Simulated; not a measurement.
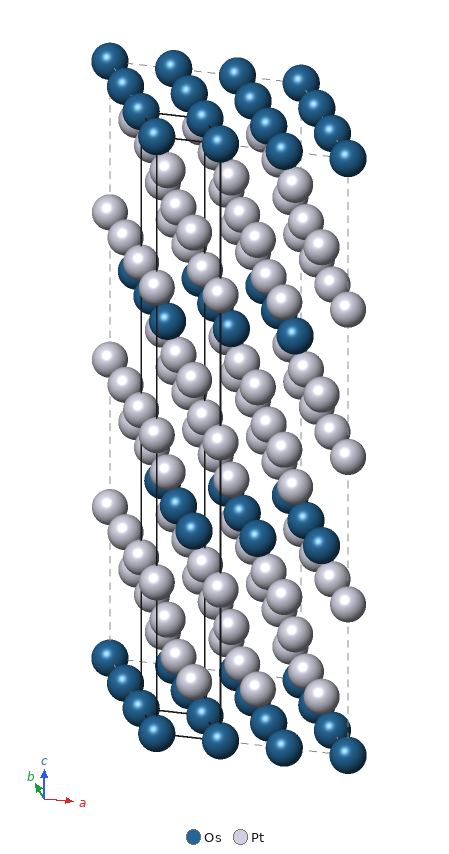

We look at a spheres-only model of the crystal from a general direction. A 3×3×1 array of cells is drawn; the conventional unit cell has the solid edges. Cell: a = 2.794 Å, b = 2.794 Å, c = 27.228 Å, α = 90.00°, β = 90.00°, γ = 120.00°.

Chemical formula OsPt3. The space group is R-3m (No. 166); the lattice is rhombohedral (trigonal R). The cell comprises 3 formula units: 3 Os, 9 Pt. Os is linked to six Os and six Pt in a cuboctahedral arrangement (about 2.8 Å to Os, 2.7 Å to Pt). Pt takes two kinds of site: 6c with nine Pt and three Os in a cuboctahedral arrangement (about 2.8 to 2.9 Å to Pt, 2.7 Å to Os); 3b with twelve Pt in a cuboctahedral arrangement at about 2.8 to 2.9 Å.

Starting structure: a structure listed in the Materials Project. Earlier steps of the study may have refined or changed the cell and positions. It went into a calculation with the program.

At this level of theory the cell isn't at rest (stretched, at -17 GPa), so its distances can differ from those at equilibrium, the more so the softer the solid.

Run time: the LDA single point behind this (4 atoms in its input) took 12 s of wall time on one thread (processor not recorded). The program was a development build.
